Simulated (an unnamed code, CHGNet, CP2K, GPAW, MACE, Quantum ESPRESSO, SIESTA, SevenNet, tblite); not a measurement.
# Quantum ESPRESSO on ScB2(011) slab (81 atoms): settings against a plane-wave reference

Aim: run ScB2(011) slab (81 atoms) in Quantum ESPRESSO and see how near its forces come to a plane-wave reference.

Main program and level: Quantum ESPRESSO 7.5; the method is named at each step.

**1. Starting point**

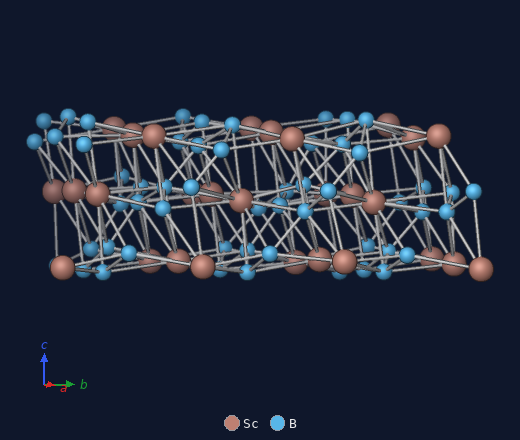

The cell as given, from the side, with the c axis up (scandium pink, boron blue). Some periodic images of atoms are drawn too.

The cell holds 81 atoms: 27 Sc and 54 B. Its edges and angles: a = 9.450 Å, b = 14.171 Å, c = 19.031 Å, α = 90.0°, β = 90.0°, γ = 70.5°. It derives from ScB2 (P6/mmm (measured, COD)). P6/mmm (COD entry) ScB2 (cell 3.15, 3.15, 3.52, 90, 90, 120), (011) slab of 3 repeat layers, 3 x 3 surface cells, 14 Å of vacuum; atoms within 1.94 Å of the bottom held; every coordinate displaced by a Gaussian of 0.09 Å. Then every atom was moved at random, 0.05 Å r.m.s. a Cartesian component. Vacuum lies along c.

The yardstick, on the same geometry:

* method: Kohn-Sham DFT, PBE, PAW, plane waves (unnamed code); cutoff 420 eV, Γ point, fermi-dirac smearing of 0.05 eV; PAW set soft_2
* r.m.s. force component: 1.457 eV/Å
* longest force: 5 eV/Å
* SCF cycles: 11
* time: 14 s on 8 threads of Arm Neoverse V2, shared host
* CPU time: 1.7 min

**2. PBE, sssp-1.3.0-efficiency, 60/480 Ry**

Method: Kohn-Sham DFT, PBE, SSSP efficiency 1.3.0 pseudopotentials, plane waves.

The input, pw.in:

```
&control
  calculation = 'scf'
  pseudo_dir = './pseudo'
  outdir = './tmp'
  disk_io = 'none'
  tprnfor = .true.
/
&system
  ibrav = 0
  nat = 81
  ntyp = 2
  ecutwfc = 60
  ecutrho = 480
  nosym = .true.
  occupations = 'smearing'
  smearing = 'fd'
  degauss = 0.003675
/
&electrons
  conv_thr = 4.0e-07
  electron_maxstep = 100
  mixing_beta = 0.2
  mixing_mode = 'local-TF'
  diagonalization = 'david'
/
ATOMIC_SPECIES
Sc 44.956 Sc.upf
B 10.810 B.upf
CELL_PARAMETERS angstrom
9.45000 0.00000 0.00000
4.72500 13.36003 0.00000
0.00000 0.00000 19.03125
ATOMIC_POSITIONS crystal
Sc 0.97911 0.33541 0.38429
B 0.91489 0.16950 0.40660
B 0.08147 0.13603 0.36871
Sc 0.09520 0.12749 0.50046
B 0.00421 0.30361 0.52574
B 0.84690 0.26202 0.48460
Sc 0.85035 0.23983 0.61339
B 0.08207 0.10459 0.62475
B 0.97674 0.05188 0.60039
Sc 0.31373 0.31974 0.38159
B 0.21259 0.19567 0.40070
B 0.42324 0.14234 0.36748
Sc 0.40572 0.12328 0.50756
B 0.32281 0.29628 0.51325
B 0.18790 0.27014 0.48045
Sc 0.18801 0.25433 0.61369
B 0.43266 0.10438 0.63950
B 0.29734 0.04654 0.59208
Sc 0.99440 0.67169 0.39430
B 0.91009 0.50740 0.40636
B 0.07095 0.48488 0.36475
Sc 0.09337 0.45976 0.49624
B 0.99424 0.63299 0.51967
B 0.85133 0.60098 0.48075
Sc 0.87657 0.56585 0.60968
B 0.09819 0.43397 0.63383
B 0.94546 0.38523 0.59094
Sc 0.66065 0.32928 0.38829
B 0.54370 0.17951 0.41053
B 0.75538 0.13389 0.36954
Sc 0.76732 0.11916 0.50853
B 0.66047 0.29661 0.51961
B 0.52412 0.25606 0.48953
Sc 0.55187 0.23895 0.60925
B 0.77536 0.09450 0.63660
B 0.61802 0.04202 0.60724
Sc 0.32675 0.66483 0.38051
B 0.24180 0.50933 0.40305
B 0.42477 0.46838 0.36909
Sc 0.43057 0.44572 0.50294
B 0.33827 0.64166 0.50748
B 0.21175 0.59585 0.47409
Sc 0.20456 0.57967 0.61568
B 0.42554 0.42495 0.63023
B 0.27993 0.39610 0.59261
Sc 0.98814 0.99897 0.38178
B 0.90193 0.83680 0.40465
B 0.07829 0.81173 0.35967
Sc 0.12310 0.77101 0.49808
B 0.98610 0.98141 0.51963
B 0.85208 0.93962 0.48072
Sc 0.86678 0.91777 0.61552
B 0.08850 0.77676 0.63054
B 0.93567 0.71717 0.58648
Sc 0.64618 0.66935 0.39167
B 0.55568 0.51201 0.40544
[... 21 atom lines left out ...]
B 0.52390 0.93528 0.47467
Sc 0.53029 0.91249 0.60584
B 0.76165 0.76162 0.64135
B 0.64895 0.72361 0.59622
K_POINTS gamma
```

Started as:

```
$ OMP_NUM_THREADS=1 mpirun -np 4 pw.x -in pw.in > output.txt
```

The log of the run:

```text
Program PWSCF
     gamma-point specific algorithms are used
     one sub-group per band group will be used
     scalapack distributed-memory algorithm (size of sub-group:  2*  2 procs)
     Parallelization info
     sticks:   dense  smooth     PW     G-vecs:    dense   smooth      PW
     Min        4307    2150    536               719896   254418   31797
     Max        4308    2151    538               719900   254423   31800
     Sum       17231    8601   2149              2879593  1017681  127193
     bravais-lattice index     =            0
     lattice parameter (alat)  =      17.8579  a.u.
     unit-cell volume          =   16214.4849 (a.u.)^3
     number of atoms/cell      =           81
     number of atomic types    =            2
     number of electrons       =       459.00
     number of Kohn-Sham states=          276
     kinetic-energy cutoff     =      60.0000  Ry
     charge density cutoff     =     480.0000  Ry
     scf convergence threshold =      4.0E-07
     mixing beta               =       0.2000
     number of iterations used =            8  local-TF  mixing
     Exchange-correlation=  SLA  PW   PBX  PBC
                           (   1   4   3   4   0   0   0)
     crystal axes: (cart. coord. in units of alat)
               a(1) = (   1.000000   0.000000   0.000000 )
               a(2) = (   0.500000   1.413760   0.000000 )
               a(3) = (   0.000000   0.000000   2.013889 )
     reciprocal axes: (cart. coord. in units 2 pi/alat)
               b(1) = (  1.000000 -0.353667  0.000000 )
               b(2) = (  0.000000  0.707334  0.000000 )
               b(3) = (  0.000000  0.000000  0.496552 )
     PseudoPot. # 1 for Sc:
     Pseudo is Norm-conserving, Zval = 11.0
     PseudoPot. # 2 for B :
     Pseudo is Ultrasoft + core correction, Zval =  3.0
     atomic species   valence    mass     pseudopotential
     Sc               11.00    44.95600     Sc( 1.00)
     B                 3.00    10.81000     B ( 1.00)
     No symmetry found
   Cartesian axes
     number of k points=     1  Fermi-Dirac smearing, width (Ry)=  0.0037
                       cart. coord. in units 2pi/alat
        k(    1) = (   0.0000000   0.0000000   0.0000000), wk =   2.0000000
     Dense  grid:  1439797 G-vectors     FFT dimensions: ( 125, 192, 256)
     Smooth grid:   508841 G-vectors     FFT dimensions: (  90, 135, 180)
     Initial potential from superposition of free atoms
     starting charge     458.9135, renormalised to     459.0000
     negative rho (up, down):  3.311E-04 0.000E+00
     Starting wfcs are  486 randomized atomic wfcs
     Self-consistent Calculation
     iteration #  1     ecut=    60.00 Ry     beta= 0.20
     negative rho (up, down):  1.349E-08 0.000E+00
     total energy              =   -2829.74755087 Ry
     estimated scf accuracy    <      20.17717902 Ry
     iteration #  2     ecut=    60.00 Ry     beta= 0.20
     total energy              =   -2823.17345597 Ry
     estimated scf accuracy    <      16.02547417 Ry
     iteration #  3     ecut=    60.00 Ry     beta= 0.20
     total energy              =   -2826.29152133 Ry
     estimated scf accuracy    <       2.49105203 Ry
     iteration #  4     ecut=    60.00 Ry     beta= 0.20
     total energy              =   -2826.66054482 Ry
     estimated scf accuracy    <       1.55973640 Ry
     iteration #  5     ecut=    60.00 Ry     beta= 0.20
     total energy              =   -2826.42867826 Ry
     estimated scf accuracy    <       1.35300084 Ry
     iteration #  6     ecut=    60.00 Ry     beta= 0.20
     total energy              =   -2826.49287581 Ry
     estimated scf accuracy    <       0.64619586 Ry
[...]
negative rho (up, down):  4.502E-05 0.000E+00
[...]
negative rho (up, down):  6.973E-04 0.000E+00
[...]
negative rho (up, down):  1.558E-01 0.000E+00
[...]
negative rho (up, down):  1.083E-01 0.000E+00
[...]
total energy              =   -2826.35998185 Ry
[...]
iteration # 22     ecut=    60.00 Ry     beta= 0.20
     negative rho (up, down):  5.668E-05 0.000E+00
     total energy              =   -2826.35998396 Ry
     estimated scf accuracy    <       0.00000164 Ry
     iteration # 23     ecut=    60.00 Ry     beta= 0.20
     total energy              =   -2826.35998341 Ry
     estimated scf accuracy    <       0.00000041 Ry
     iteration # 24     ecut=    60.00 Ry     beta= 0.20
     negative rho (up, down):  1.082E-08 0.000E+00
     End of self-consistent calculation
          k = 0.0000 0.0000 0.0000 ( 63597 PWs)   bands (ev):
   -47.6622 -47.6463 -47.6278 -47.6259 -47.6125 -47.5855 -47.4995 -47.4951
   -47.4761 -47.4750 -47.3776 -47.3767 -47.3610 -47.3283 -47.2761 -47.2537
   -47.2032 -47.0231 -46.9603 -46.8973 -46.8640 -46.8579 -46.7849 -46.7684
   -46.7444 -46.6684 -46.6649 -26.4928 -26.4871 -26.4339 -26.4305 -26.4216
   -26.3894 -26.3549 -26.3301 -26.3172 -26.3114 -26.2981 -26.2937 -26.2862
   -26.2731 -26.2667 -26.2483 -26.2395 -26.2354 -26.2314 -26.2237 -26.2202
[...]
2.5432   2.6020   2.8735   2.9541   3.0034   3.0360   3.1417   3.1922
     3.3553   3.4176   3.4595   3.5460   3.6142   3.6615   3.7031   3.8051
     3.8415   3.8791   3.9909   4.0204   4.0545   4.0663   4.1327   4.1689
     4.1923   4.2092   4.2362   4.3052
     the Fermi energy is     1.3278 ev
!    total energy              =   -2826.35998419 Ry
     estimated scf accuracy    <       0.00000020 Ry
     smearing contrib. (-TS)   =      -0.02297356 Ry
     internal energy E=F+TS    =   -2826.33701063 Ry
     The total energy is F=E-TS. E is the sum of the following terms:
     one-electron contribution =  -16269.43263339 Ry
     hartree contribution      =    8150.88145268 Ry
     xc contribution           =    -481.65333444 Ry
     ewald contribution        =    5773.86750452 Ry
     convergence has been achieved in  24 iterations
     negative rho (up, down):  1.082E-08 0.000E+00
     Forces acting on atoms (cartesian axes, Ry/au):
     atom    1 type  1   force =    -0.00900258   -0.03014420   -0.00798110
     atom    2 type  2   force =    -0.10283193    0.05845502   -0.00814292
     atom    3 type  2   force =     0.05078872    0.04188744    0.06517466
     atom    4 type  1   force =    -0.03430409   -0.04717921    0.00167596
     atom    5 type  2   force =    -0.04253287   -0.00109301   -0.07448850
     atom    6 type  2   force =     0.04466383    0.01180841   -0.02920863
[...]
atom   79 type  1   force =    -0.01499296   -0.04253155    0.05245732
     atom   80 type  2   force =     0.06724081    0.01624573   -0.08032280
     atom   81 type  2   force =    -0.11605117   -0.03885403   -0.01061886
     Total force =     0.883617     Total SCF correction =     0.000543
     Message from routine punch:
     Nothing written, as per user request (disk_io='none')
```

Banners, paths, timers and routine set-up lines are dropped from the logs unmarked, and long logs keep their key lines alone; longer cuts are marked.

Compared with the plane-wave run:

| Quantity | Value |
| --- | --- |
| r.m.s. force component | 1.457 eV/Å |
| r.m.s. difference of force components | 13.34 meV/Å |
| longest difference of force vectors | 67.35 meV/Å |
| force difference over r.m.s. force | 0.9158 % |
| slope of forces against the reference's | 1 |
| correlation of force components | 1 |

Length of the force difference by element (eV/Å):

| element | atoms | mean | most |
| --- | --- | --- | --- |
| B | 54 | 0.023 | 0.067 |
| Sc | 27 | 0.014 | 0.024 |

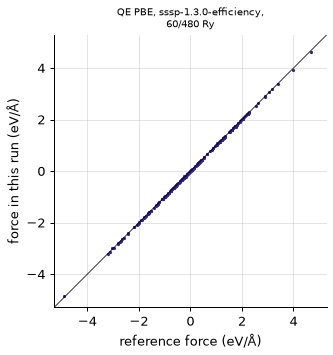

Force components against those of the reference; the line marks equality.

A closer look about B71, which has 5 bonded neighbours where the commonest count for B is 8: 9 atoms, nearest first, numbered in the order of the input, with positions taken from that point.

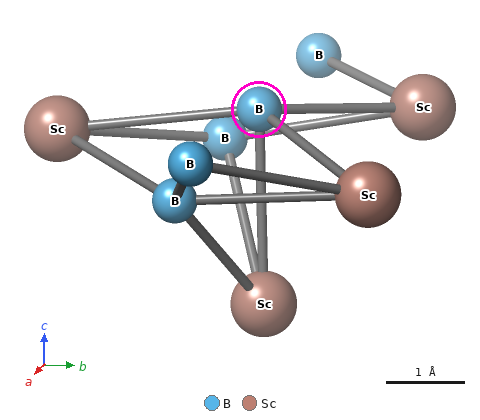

The atoms of the table, within 3.2 Å (arrows a, b, c point along x, y, z); some may hide others; the central atom is ringed.

| atom | x | y | z | distance (Å) | bonds | Fx | Fy | Fz (eV/Å) |
| --- | --- | --- | --- | --- | --- | --- | --- | --- |
| B71 | 0.00 | 0.00 | 0.00 | 0.00 | 5 | 0.03 | -1.01 | -1.98 |
| B72 | -1.58 | -0.83 | -0.86 | 1.98 | 8 | 1.60 | 2.15 | 1.27 |
| B81 | 1.93 | -0.66 | -0.76 | 2.18 | 7 | -2.98 | -1.00 | -0.27 |
| Sc70 | -1.54 | 1.81 | -0.27 | 2.39 | 9 | 1.22 | 0.02 | -0.23 |
| Sc67 | 0.24 | 0.12 | -2.55 | 2.56 | 12 | -0.83 | 0.40 | 0.36 |
| Sc79 | 1.70 | 1.86 | -0.57 | 2.59 | 9 | -0.39 | -1.09 | 1.35 |
| Sc61 | 0.09 | -2.67 | -0.41 | 2.71 | 9 | 0.83 | -0.18 | 0.66 |
| B53 | -3.11 | 0.05 | -0.10 | 3.11 | 5 | 0.20 | -1.78 | -2.09 |
| B80 | 3.18 | -0.16 | 0.10 | 3.18 | 6 | 1.73 | 0.42 | -2.07 |

Forces lie 0.92 % from the reference's.

**3. Summary of results**

| Quantity | Value |
| --- | --- |
| force difference from the reference | QE PBE, sssp-1.3.0-efficiency, 60/480 Ry, 0.92 % |

In words: PBE on plane waves or a grid with other potentials, cutoffs or grids differs from the reference by 0.92 % (QE PBE, sssp-1.3.0-efficiency, 60/480 Ry) of the r.m.s. force; this holds the reference's own error, so differences of a few per cent don't tell which side is nearer the exact PBE result (QE's 60 Ry are 816 eV, against the reference's 420 eV). The electron count is odd in unnamed-code plane waves (reference) and QE PBE, sssp-1.3.0-efficiency, 60/480 Ry, and they have no spin polarisation, so the unpaired electron is spread evenly over both spins. The published positions, changed by the recipe (random displacements or longer bonds to H), lie far from the minimum at this level of theory. The electron count is odd and the run has no spin polarisation, so levels at the top are partly filled by construction. The electronic-structure runs sample only Γ, in a cell whose shortest periodic width is 9 Å, which is coarse for a cell with partly filled levels.

[Also dropped from logs without a mark: logging warnings of Python, and SIESTA's first energy breakdown and zero terms.]

[Logs are printed without paths, hosts, clocks, repeated set-up lines and the standing remarks that a program may print on its own settings, such as how far it seeks lower states.]

[Hosts, paths, dates, database ids (printed as entryN), source tags and the programs' standing remarks are cut or masked in the printed files.]
